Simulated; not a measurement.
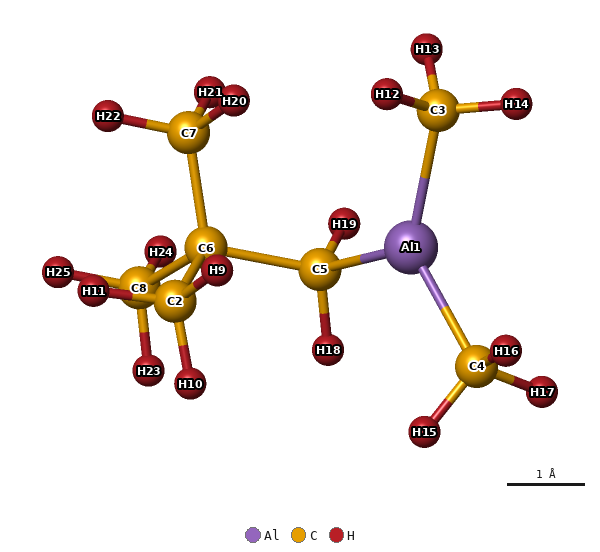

The structure as given in the input (ball-and-stick view, seen at a tilt; atoms are numbered from 1 in the order of the input). Sticks mark near contacts. Bond lengths as drawn: Al–C 1.96 to 1.97 Å, C–C 1.53 to 1.54 Å and C–H 1.09 to 1.10 Å.

**C7H17Al: single-point calculation**

The run: single-point calculation of C7H17Al. Method and program: RKS PBE0-D4/def2-TZVPP.

The geometry is the product side of a reaction. The reaction was set up to form Al1–C5 and C2–C6 and to break Al1–C2 (atoms counted from 1 in the order of the input); sticks are drawn by distance alone. The geometry comes from this level: PBE0-D4/def2-TZVP.

### The input
```yaml
crystal:
  periodic: [false, false, false]
  atoms:
    - {symbol: Al, position_ang: [-0.848433, -0.899030, -1.124226]}
    - {symbol: C, position_ang: [0.833619, -0.417355, 1.507431]}
    - {symbol: C, position_ang: [0.284448, -0.943726, -2.724135]}
    - {symbol: C, position_ang: [-1.967151, -2.450667, -0.700109]}
    - {symbol: C, position_ang: [-0.907178, 0.668770, 0.073022]}
    - {symbol: C, position_ang: [0.391721, 0.898275, 0.868291]}
    - {symbol: C, position_ang: [1.495377, 1.399646, -0.059286]}
    - {symbol: C, position_ang: [0.163084, 1.932317, 1.969232]}
    - {symbol: H, position_ang: [1.084939, -1.169450, 0.745222]}
    - {symbol: H, position_ang: [0.045678, -0.834543, 2.140711]}
    - {symbol: H, position_ang: [1.728529, -0.287286, 2.122997]}
    - {symbol: H, position_ang: [1.237512, -1.439457, -2.501000]}
    - {symbol: H, position_ang: [0.527587, 0.050722, -3.107890]}
    - {symbol: H, position_ang: [-0.178205, -1.518487, -3.532529]}
    - {symbol: H, position_ang: [-1.981913, -2.660285, 0.373987]}
    - {symbol: H, position_ang: [-1.656311, -3.360602, -1.220179]}
    - {symbol: H, position_ang: [-3.007835, -2.257676, -0.988654]}
    - {symbol: H, position_ang: [-1.732466, 0.512324, 0.780747]}
    - {symbol: H, position_ang: [-1.157001, 1.584347, -0.479307]}
    - {symbol: H, position_ang: [1.708661, 0.682753, -0.857112]}
    - {symbol: H, position_ang: [1.207439, 2.343395, -0.530563]}
    - {symbol: H, position_ang: [2.423985, 1.570015, 0.493392]}
    - {symbol: H, position_ang: [-0.606296, 1.593602, 2.668631]}
    - {symbol: H, position_ang: [-0.168893, 2.882512, 1.542412]}
    - {symbol: H, position_ang: [1.079103, 2.119784, 2.538912]}
basis:
  gaussian: {orbitals: def2-TZVPP}
hamiltonian: {xc: pbe0, dispersion: d4}
output: {orbitals: {seedname: orbitals}}
```

Hardware: 5 CPU threads and a GPU, shared host.

Launch command:
```bash
dft run in.yaml --threads 5 --pin off --events-out ev --progress --plain --max-ram 66560MiB --backend cuda --devices 0, --max-vram 37GiB
```

### The program's output
```
Functional definition: PBE0
  name "PBE0"
  cite "Adamo & Barone, J. Chem. Phys. 110, 6158 (1999) doi:10.1063/1.478522"
  cite "Perdew, Burke & Ernzerhof, Phys. Rev. Lett. 77, 3865 (1996) doi:10.1103/PhysRevLett.77.3865"
  parent pbe
  parameter a = 0.25
  parameter kappa = 0.804
  parameter beta = 0.06672455060314922
  exchange = (1 - a)*pbe_x(kappa = kappa, mu = beta*pi^2/3) + a*exact_x
  correlation = pbe_c(beta = beta)
2563 factors; their error is unknown
mean field evaluation 1: about -14099.9926 eV, gradient 1.0e2 eV
mean field evaluation 2: about -14085.7925 eV, gradient 1.2e2 eV
mean field evaluation 4: about -14124.7566 eV, gradient 6.6e0 eV
mean field evaluation 8: about -14124.8543 eV, gradient 8.2e-2 eV
mean field evaluation 16: about -14124.8317 eV, gradient 6.4e-5 eV
mean field -14124.83173761 eV, -519.0779922023 hartree, gradient 6.4e-5 eV, S^2 0.000000; 0 other end points of the search recorded, 0 dependent functions left out
reference -14124.83178476 eV, -519.0779939350 hartree; 36, 36 occupied and 461, 461 virtual orbitals, 2563 factors
Total energy: -14125.35300825 eV, -519.0971485449 hartree
```

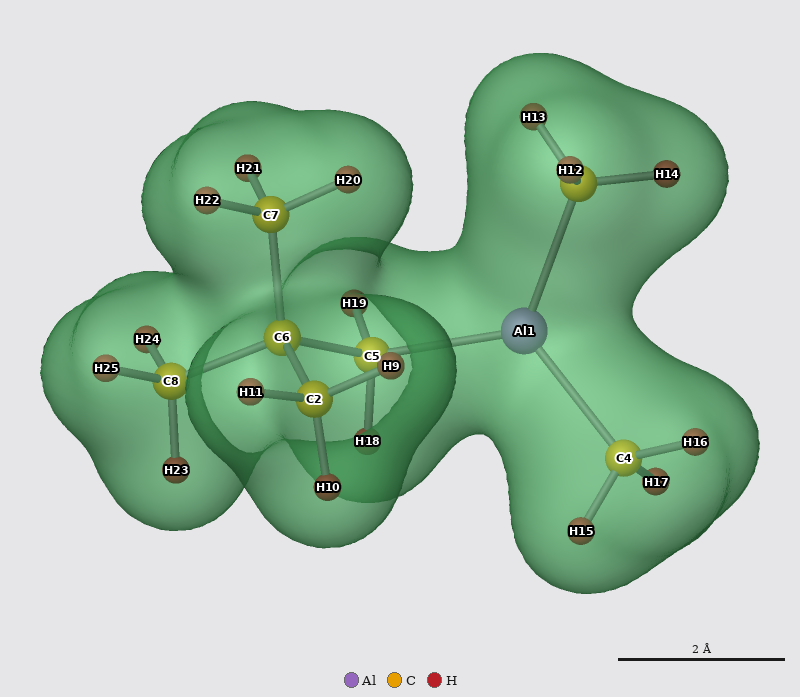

Isosurface of the electron density at 0.1 e/Å³ (green), seen face on. At this value the surface is in one piece. On the grid the lowest density along these lines, outside the cores, is 1.7 e/Å³ (C–C, 1.53 Å), 0.61 e/Å³ (C–Al, 1.96 Å) and 1.8 e/Å³ (C–H, 1.09 Å).

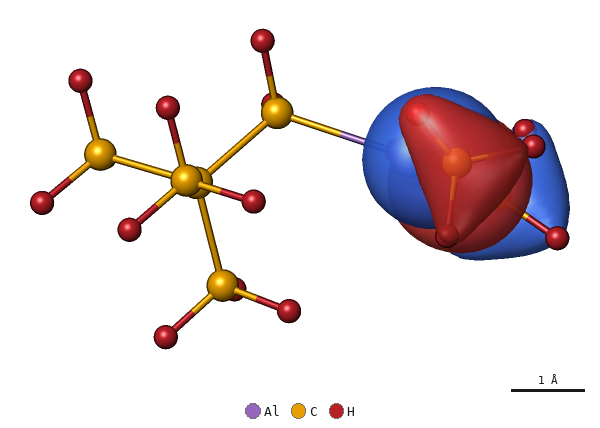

One frontier orbital at ±0.15 Å⁻³ᐟ² (red and blue are the two phases), seen from the side. The HOMO−1, at −7.48 eV. It lies mainly on C4 (30 %), C3 (30 %) and Al1 (20 %).

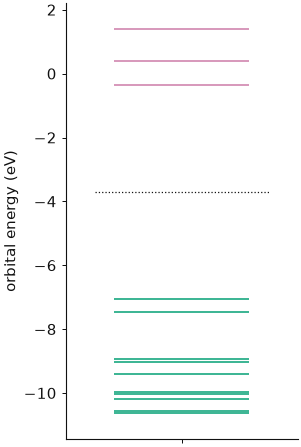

Orbital energies near the frontier; the dotted line parts filled from empty levels, and levels within 0.02 eV of each other stand side by side. Highest filled −7.05 eV, lowest empty −0.35 eV, 6.70 eV apart.

### Key numbers

- outcome: converged
- total energy: −14125.3530 eV
- mean-field energy: −14124.8318 eV
- dispersion energy: −0.5212 eV
- SCF solution under orbital rotations: stable
- HOMO: −7.05 eV
- LUMO: −0.35 eV
- wall time: 9.5 s (CPU time 6.7 s)
- peak memory: 1.1 GiB

Hardware used: one NVIDIA H100 GPU, with 5 threads of AMD EPYC 7R13. The machine and GPU were shared with other jobs. The program was a development build.
